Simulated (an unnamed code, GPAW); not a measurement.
# Polarisability and absorbance of two-dimensional CdBrCl (model structure), part 2 of 2

Wanted: the polarisability per area and the absorbance of a CdBrCl (model structure) sheet. The structure is a model built here, which may or may not match a known phase. The cell is first relaxed with the unnamed code.

GPAW 26.7.0; DFT, revPBE, plane-wave PAW (GPAW data sets), scalar-relativistic, RPA, optical limit.

So far: The starting structure; Relaxation.

### 3. Ground state

First the ground state: is it a metal or has it a gap?

This step: DFT, revPBE, plane-wave PAW (GPAW data sets), scalar-relativistic, ground state (GPAW 26.7.0).

The cell differs from the one that the last finished run ended in (c 29.761 → 19.112 Å).

Contents of gs.py:

```python
from ase import Atoms
from ase.dft.bandgap import bandgap
from gpaw import GPAW, PW, FermiDirac

atoms = Atoms(['Cd', 'Br', 'Cl'],
              cell=[[4.046749296118, 0.000000000029, 0.000000000000],
                    [2.023374648034, 3.504587693199, 0.000000000000],
                    [0.000000000000, 0.000000000000, 19.111666670000]],
              scaled_positions=[[0.666666666667, 0.666666666667, 0.505003166900],
                                [0.333333333333, 0.333333333333, 0.421478671300],
                                [1.000000000000, 0.000000000000, 0.578521328700]],
              pbc=[True, True, False])
atoms.calc = GPAW(mode=PW(450), xc='revPBE', kpts={'size': (6, 6, 1), 'gamma': True},
                  occupations=FermiDirac(0.05), maxiter=150, txt='gs.txt')
print('energy (eV)', atoms.get_potential_energy())
print('Fermi level (eV)', atoms.calc.get_fermi_level())
print('valence electrons', atoms.calc.get_number_of_electrons())
print('gap (eV)', bandgap(atoms.calc, output=None)[0])
print('direct gap (eV)', bandgap(atoms.calc, direct=True, output=None)[0])
atoms.calc.write('gs.gpw')
```

The run is started by

```bash
$ OMP_NUM_THREADS=1 python gs.py
```

Numbers of over 12 decimals in the logs are rounded to 6 here.

Log:

```text
__  _  _
 | _ |_)|_||  |
 |__||  | ||/\| - 26.7.0

Versions:
  Python: 3.12.14
  ASE:    3.29.0
  Numpy:  2.5.5
  Scipy:  1.18.1
  Libxc:  7.0.0

Input parameters:
  mode=PW(ecut=450.000000),
  kpts=MonkhorstPack(size=(6, 6, 1), gamma=True),
  maxiter=150,
  occupations=Occupations(name='fermi-dirac', width=0.05, fixmagmom=False),
  xc=XC(name='revPBE')

Diagonalizing LCAO Hamiltonian
Converting LCAO to pw mode

            Cl
              Cd

        Br

Atoms  # Å, Bohr magnetons
|   | symbol |        x |        y |         z |    initial magnetic moments |
| 0 |     Cd | 4.046749 | 2.336392 |  9.651452 | ( 0.0000,  0.0000,  0.0000) |
| 1 |     Br | 2.023375 | 1.168196 |  8.055160 | ( 0.0000,  0.0000,  0.0000) |
| 2 |     Cl | 4.046749 | 0.000000 | 11.056507 | ( 0.0000,  0.0000,  0.0000) |

Unit cell  # Å
| periodic |        x |        y |         z |   lengths |    angles |
|      yes | 4.046749 | 0.000000 |  0.000000 |  4.046749 | 90.000000 |
|      yes | 2.023375 | 3.504588 |  0.000000 |  4.046749 | 90.000000 |
|       no | 0.000000 | 0.000000 | 19.111667 | 19.111667 | 60.000000 |

Number of symmetries: 6
Symmetry operations  # r_c * U_cc + t_c -> r_c
|   | kind |            matrix            |
| 0 |  E   |  1, 0, 0,  0, 1, 0,  0, 0, 1 |
| 1 |  σ   |  1,-1, 0,  0,-1, 0,  0, 0, 1 |
| 2 |  σ   |  0, 1, 0,  1, 0, 0,  0, 0, 1 |
| 3 |  C3  |  0,-1, 0,  1,-1, 0,  0, 0, 1 |
| 4 |  C3  | -1, 1, 0, -1, 0, 0,  0, 0, 1 |
| 5 |  σ   | -1, 0, 0, -1, 1, 0,  0, 0, 1 |

BZ-sampling:
  Number of BZ points: 36
  Number of IBZ points: 7

  Monkhorst-Pack size: [6, 6, 1]
  Monkhorst-Pack shift: [0.083333, 0.083333, 0.0]

K-points  # in reciprocal-cell coordinates
|   |                                coordinates |     weight |
| 0 | (  0.00000000,   0.00000000,   0.00000000) | 0.02777778 |
| 1 | (  0.16666667,   0.16666667,   0.00000000) | 0.16666667 |
| 2 | (  0.33333333,  -0.33333333,   0.00000000) | 0.05555556 |
| 3 | (  0.33333333,   0.16666667,   0.00000000) | 0.16666667 |
| 4 | (  0.33333333,   0.33333333,   0.00000000) | 0.16666667 |
| 5 | (  0.50000000,   0.33333333,   0.00000000) | 0.33333333 |
| 6 | (  0.50000000,   0.50000000,   0.00000000) | 0.08333333 |

Plane wave coefficients: 5897
Cutoff: 450.000000 eV

Spin-components: 1 (collinear spins)
Bands:           17
Projectors:      16
Spin-degeneracy: 2
Datatype:        complex128

Parallelization:
  kpt:    1
  domain: 1
  band:   1

Density:
  Valence electrons: 26.0
  Components: 1
  Grid points: [20 20 96]
  Charge: 0.0  # |e|

Potential:
  Grid points: [20 20 96]

species:
  Cd:
    name:    Cadmium
    id:
    Z:       48.0
    valence: 12
    core:    36
    charge:  0.0  # [|e|]
    compensation charges:
      type: gauss
      rc: 0.38  # [Å]
      lmax: 2
    cutoffs:
      filter: 2.12  # [Å]
      core: 2.62  # [Å]
    projectors
    | kind |    occ | energy [eV] | rcut [Å] |
    |   5s |  2.000 |      -5.557 |    1.191 |
    |   5p |  0.000 |      -1.140 |    1.228 |
    |   4d | 10.000 |     -11.696 |    1.164 |
    |    s |        |      21.654 |    1.191 |
    |    p |        |      26.071 |    1.228 |
    |    d |        |      15.516 |    1.164 |

    Using partial waves for Cd as LCAO basis

  Br:
    name:    Bromine
    id:
    Z:       35.0
    valence: 7
    core:    28
    charge:  0.0  # [|e|]
    compensation charges:
      type: gauss
      rc: 0.35  # [Å]
      lmax: 2
    cutoffs:
      filter: 1.98  # [Å]
      core: 2.38  # [Å]
    projectors
    | kind |    occ | energy [eV] | rcut [Å] |
    |   4s |  2.000 |     -20.063 |    1.111 |
    |   4p |  5.000 |      -7.821 |    1.111 |
    |    s |        |       7.148 |    1.111 |
    |    p |        |      19.391 |    1.111 |
    |    d |        |       0.000 |    1.111 |

    Using partial waves for Br as LCAO basis

  Cl:
    name:    Chlorine
    id:
    Z:       17.0
    valence: 7
    core:    10
    charge:  0.0  # [|e|]
    compensation charges:
      type: gauss
      rc: 0.25  # [Å]
      lmax: 2
    cutoffs:
      filter: 1.40  # [Å]
      core: 1.49  # [Å]
    projectors
    | kind |    occ | energy [eV] | rcut [Å] |
    |   3s |  2.000 |     -20.668 |    0.794 |
    |   3p |  5.000 |      -8.559 |    0.794 |
    |    s |        |       6.544 |    0.794 |
    |    p |        |      18.652 |    0.794 |
    |    d |        |       0.000 |    0.794 |

    Using partial waves for Cl as LCAO basis

Reference energy: -235644.139926  # eV

eigensolver:
  PPCG
  Converge bands: occupied
  niter=2

density mixing:
  MSR1-Mixer
  Pratt-step length: 0.05
  Maximum mixing coefficient: 0.75
  Old densities: 10
  SVD Regularization: 0.005
  Good broyden scale: 1.0
  Trust region scale: 1.0
  Backstep threshold: 4.0
  History deletion threshold: 6.0
  Fourier metric: weight=20.0, sigma=0.015

occupation numbers:
  Fermi-Dirac:
    width: 0.0500  # eV

poisson solver:
  ecut: 3600.000000  # eV

xc functional:
  name: revPBE with 2 nearest neighbor stencil

convergence criteria:
- Maximum [total energy] change in last 3 cyles: 0.0005 eV / valence electron
- Maximum integral of absolute [dens]ity change: 0.0001 electrons / valence electron
- Maximum integral of absolute [eigenst]ate change: 4e-08 eV^2 / valence electron
maximum number of iterations: 150

SCF iterations
|iter     |      energy | eigst |  dens |
|iter:   1||   -7.205990 | -0.75 |       |
|iter:   2||   -7.062866 | -2.02 | -1.19 |
|iter:   3||   -6.582765 | -1.23 | -1.23 |
|iter:   4||   -6.577919 | -2.37 | -1.82 |
|iter:   5||   -6.579208c| -3.63 | -2.26 |
|iter:   6||   -6.578454c| -3.90 | -2.65 |
|iter:   7||   -6.578450c| -5.24 | -3.25 |
|iter:   8||   -6.578457c| -6.61 | -3.62 |
|iter:   9||   -6.578458c| -7.45c| -4.17c|

Converged in 9 steps
Energy contributions relative to reference atoms: (reference = -235644.139926)

Energy contributions:
  Kinetic:          22.642545
  Coulomb:         -20.946171
  Zero:              0.038012
  External:          0.000000
  Xc:               -8.312843
  Entropy:          -0.000000
  Spinorbit:         0.000000
  ----------------------------
  Free energy:      -6.578458
  Extrapolated:     -6.578458

dipole moment: (-22.130910, -12.777287, -0.019901)  # |e|*Ang

Fermi level: -2.757
Eigenvalues  # (at kpt = [0.000, 0.000, 0.000])
| band index |      eig [eV] | occ [0-2] |
|          0 |       -18.247 |     2.000 |
|        ... |               |           |
|          5 |       -11.139 |     2.000 |
|          6 |       -11.139 |     2.000 |
|          7 |        -7.411 |     2.000 |
|          8 |        -5.574 |     2.000 |
|          9 |        -5.574 |     2.000 |
|         10 |        -5.413 |     2.000 |
|         11 |        -4.730 |     2.000 |
|         12 |        -4.730 |     2.000 |
|         13 |        -1.413 |     0.000 |
|         14 |         0.978 |     0.000 |
|         15 |         3.679 |     0.000 |
|         16 |         3.679 |     0.000 |

Gap: 3.317 eV
Transition (v -> c):
  (s=0, k=0, n=12, [0.00, 0.00, 0.00]) -> (s=0, k=0, n=13, [0.00, 0.00, 0.00])
No difference between direct/indirect transitions
vacuum-level: 2.690  # V

--- standard output ---
energy (eV) -6.578458
Fermi level (eV) -2.757057
valence electrons 26.0
gap (eV) 3.317343
direct gap (eV) 3.317343
```

This step gave:

| Property | Result |
| --- | --- |
| energy | -6.578 eV |
| Fermi energy | -2.757 eV |
| gap on the k-mesh | 3.317 eV |
| direct gap on the mesh | 3.317 eV |
| electrons | 26 |

There is a gap, 3.32 eV on this mesh (points off the mesh can give less), so no carriers' term is needed.

### 4. Bands for the response

At the fixed density, many empty bands are solved on the mesh of the response, since the spectrum sums over them.

This step: DFT, revPBE, plane-wave PAW (GPAW data sets), scalar-relativistic, bands at fixed density (GPAW 26.7.0).

Contents of nscf.py:

```python
from ase.dft.bandgap import bandgap
from gpaw import GPAW, FermiDirac

calc = GPAW('gs.gpw').fixed_density(kpts={'size': (18, 18, 1), 'gamma': True}, nbands=61, convergence={'bands': 55},
                                    occupations=FermiDirac(0.001), txt='nscf.txt')
print('gap (eV)', bandgap(calc, output=None)[0])
print('direct gap (eV)', bandgap(calc, direct=True, output=None)[0])
print('top band over the Fermi level (eV)', min(calc.get_eigenvalues(kpt=k)[54] for k in range(len(calc.get_ibz_k_points()))) - calc.get_fermi_level())
calc.write('full.gpw', mode='all')
```

The run is started by

```bash
$ OMP_NUM_THREADS=1 python nscf.py
```

Log:

```text
Diagonalizing LCAO Hamiltonian
Converting LCAO to pw mode
convergence criteria:
- Maximum integral of absolute [eigenst]ate change: 4e-08 eV^2 / valence electron
maximum number of iterations: 150

SCF iterations
|iter     |      energy | eigst |  dens |
|iter:   1||             | +3.57 |       |
|iter:   2||             | +2.17 |       |
|iter:   3||             | +1.21 |       |
|iter:   4||             | +0.06 |       |
|iter:   5||             | -0.98 |       |
|iter:   6||             | -1.82 |       |
|iter:   7||             | -2.57 |       |
|iter:   8||             | -3.28 |       |
|iter:   9||             | -4.00 |       |
|iter:  10||             | -4.71 |       |
|iter:  11||             | -5.37 |       |
|iter:  12||             | -6.05 |       |
|iter:  13||             | -6.67 |       |
|iter:  14||             | -7.24 |       |
|iter:  15||             | -7.68c|       |
SCF steps: 15
  __  _  _
 | _ |_)|_||  |
 |__||  | ||/\| - 26.7.0

Versions:
  Python: 3.12.14
  ASE:    3.29.0
  Numpy:  2.5.5
  Scipy:  1.18.1
  Libxc:  7.0.0

Input parameters:
  mode=PW(ecut=450.000000),
  convergence={'bands': 55},
  gpts=array([20, 20, 96]),
  kpts=MonkhorstPack(size=(18, 18, 1), gamma=True),
  maxiter=150,
  nbands=61,
  occupations=Occupations(name='fermi-dirac', width=0.001, fixmagmom=False),
  parallel={},
  xc=XC(name='revPBE')

--- standard output ---
gap (eV) 3.317343
direct gap (eV) 3.317343
top band over the Fermi level (eV) 18.210356
```

### 5. Dielectric function, RPA

Local fields let the induced charge screen the field inside the cell, which as a rule lowers ε, most along directions where the density is uneven.

This step: DFT, revPBE, plane-wave PAW (GPAW data sets), scalar-relativistic, RPA, optical limit (GPAW 26.7.0).

Contents of df.py:

```python
from gpaw.response.df import DielectricFunction

df = DielectricFunction('full.gpw', frequencies={'type': 'nonlinear', 'domega0': 0.03, 'omega2': 8},
                        ecut=30,
                        eta=0.15,
                        nbands=55,
                        truncation='2D',
                        txt='df.txt')
for direction in ['x', 'z']:
    df.get_polarizability(xc='RPA', direction=direction, filename=f'df_{direction}.csv')
```

The run is started by

```bash
$ OMP_NUM_THREADS=1 python df.py
```

Log:

```text
Using integrator: PointIntegrator
NonLinearFrequencyDescriptor(from 0.000 to 35.271 eV, 417 points)
Nonperiodic BCs:  [False False  True]
Using integrator: PointIntegrator
NonLinearFrequencyDescriptor(from 0.000 to 35.271 eV, 417 points)
Nonperiodic BCs:  [False False  True]

Calculating chi0 body with:
    Ground state adapter containing:
    Number of spins: 1
    Number of kpoints: 324
    Number of irreducible kpoints: 37
    Number of completely occupied states: 13
    Number of partially occupied states: 13

    Linear response parametrization:
    q_c: [0.0, 0.0, 0.0]
    Number of frequency points: 417
    Planewave cutoff: 30.0
    Number of bands: 55
    Number of planewaves: 95
    Broadening (eta): 0.15

Integrating chi0 body.

Symmetries of q_c:
    Direct symmetries (Uq -> q): 6
    Indirect symmetries (TUq -> q): 6
In total 12 allowed symmetries.

37 groups of equivalent kpoints. 88.580247% reduction.

Integral kind: spectral function

Calculating chi0 optical extensions with:
    Ground state adapter containing:
    Number of spins: 1
    Number of kpoints: 324
    Number of irreducible kpoints: 37
    Number of completely occupied states: 13
    Number of partially occupied states: 13

    Linear response parametrization:
    Number of frequency points: 417
    Planewave cutoff: 30.0
    Number of bands: 55
    Number of planewaves: 95
    Broadening (eta): 0.15
Integrating chi0 head and wings.

Symmetries of q_c:
    Direct symmetries (Uq -> q): 6
    Indirect symmetries (TUq -> q): 6
In total 12 allowed symmetries.

37 groups of equivalent kpoints. 88.580247% reduction.

Integral kind: spectral function wings
```

This step gave:

```
static polarisability along x : 1.246 Å
strongest absorbance peak     : 6.726 eV
peak absorbance               : 11.52 %
```

The absorbance of the free sheet, E ∥ x has structure finer than the step of the table below, so its rows give means over 0.5 eV, whole bins alone (the curve runs from 0 to 15.0 eV). Peaks (eV: height): 6.71: 11.5, 9.35: 7.73.

Values under the direct gap are tails of Lorentzian lines. The absorbance of the free sheet, E ∥ x by photon energy; means over each step:

```csv
photon energy (eV),"absorbance of the free sheet, E ∥ x (%)"
0.5,0.00155
1.0,0.00620
1.5,0.0153
2.0,0.0322
2.5,0.0671
3.0,0.189
3.5,0.758
4.0,1.61
4.5,3.19
5.0,3.37
5.5,6.15
6.0,6.56
6.5,8.87
7.0,8.45
7.5,5.35
8.0,5.06
8.5,5.94
9.0,6.73
9.5,7.16
10.0,6.43
10.5,6.92
11.0,6.68
11.5,5.86
12.0,5.28
12.5,5.70
13.0,5.10
13.5,4.82
14.0,4.58
14.5,4.52
```

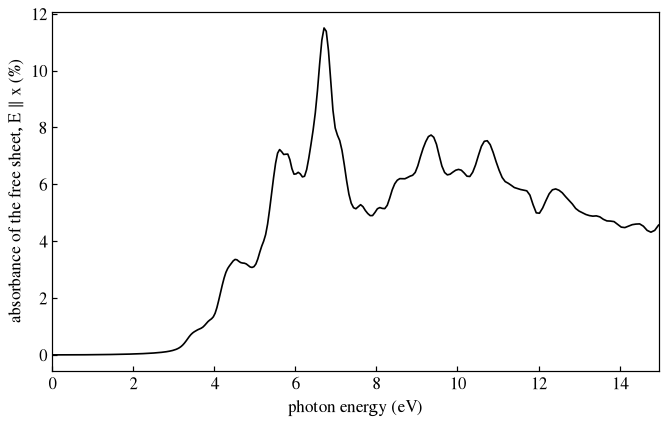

Absorbance of the free sheet, E ∥ x against photon energy.

The Im polarisability per area has structure finer than the step of the table below, so its rows give means over 1 eV, whole bins alone (the curve runs from 0 to 15.0 eV). Peaks (eV: height): E ∥ x 5.6: 2.18, 6.7: 3.05, 9.3: 1.41; E ∥ z 12.9: 0.403, 13.8: 0.441.

Values under the direct gap are tails of Lorentzian lines. Im polarisability per area against photon energy; means over each step:

| photon energy (eV) | E ∥ x (Å) | E ∥ z (Å) |
| --- | --- | --- |
| 1 | 0.00967 | 5.1e-4 |
| 2 | 0.0259 | 0.00114 |
| 3 | 0.132 | 0.00230 |
| 4 | 0.704 | 0.0132 |
| 5 | 1.24 | 0.0304 |
| 6 | 1.94 | 0.0316 |
| 7 | 2.05 | 0.0540 |
| 8 | 1.09 | 0.115 |
| 9 | 1.28 | 0.123 |
| 10 | 1.10 | 0.140 |
| 11 | 1.02 | 0.171 |
| 12 | 0.768 | 0.177 |
| 13 | 0.662 | 0.345 |
| 14 | 0.545 | 0.390 |

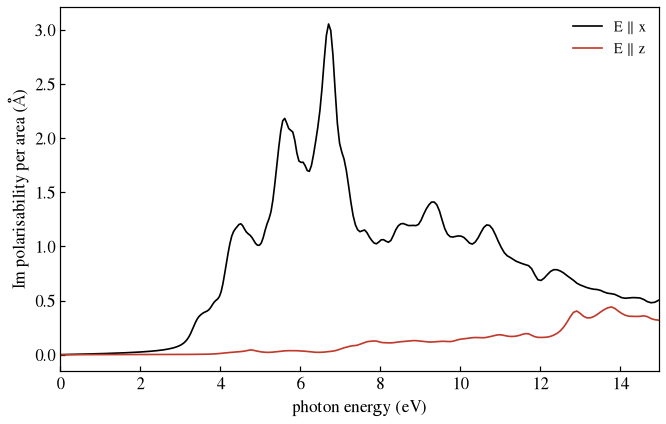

Im polarisability per area against photon energy.

Re polarisability per area against photon energy:

```csv
photon energy (eV),E ∥ x (Å),E ∥ z (Å)
0,1.25,0.316
2,1.38,0.323
4,2.07,0.358
6,1.03,0.363
8,0.134,0.388
10,-0.131,0.420
12,-0.308,0.441
14,-0.315,0.301
```

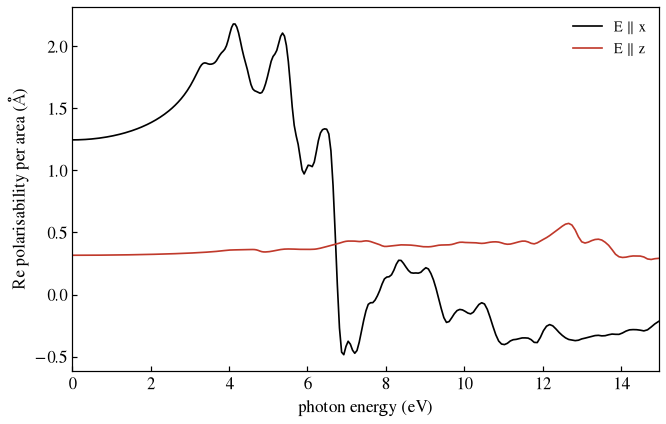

Re polarisability per area against photon energy.

### 6. What came out

- static polarisability along x: 1.25 Å
- strongest absorbance peak: 6.73 eV
- peak absorbance: 11.5 %

**Reading.** At this level (revPBE, RPA) the CdBrCl sheet has a static in-plane polarisability of 1.25 Å and absorbs 0.0 % of green light at normal incidence. In the base run the highest peak of the absorbance is 11.5 % of normally incident light, at 6.73 eV (E ∥ x, up to 15 eV). On the mesh the gap is 3.32 eV and the least direct gap 3.32 eV. Excitons and phonon-assisted transitions are missing; revPBE gaps are as a rule too small, which pulls the onset down and the polarisability up. The sum runs over mesh points, so small or evenly spaced maxima can still be ripples of the mesh. GPAW gives the polarisability directly, with the Coulomb interaction cut off across the sheet. In this version of GPAW the matrix elements of the optical limit are incomplete, which can lower ε − 1 by up to a tenth where first-row anions or d states rule, and shift it by more in d metals.

[Machine, clock and banner lines and Python warnings are left out of the logs.]

[Logs are printed without paths, hosts, clocks, repeated set-up lines and the standing remarks that a program may print on its own settings, such as how far it seeks lower states.]

[Hosts, paths, dates, database ids (printed as entryN), source tags and the programs' standing remarks are cut or masked in the printed files.]
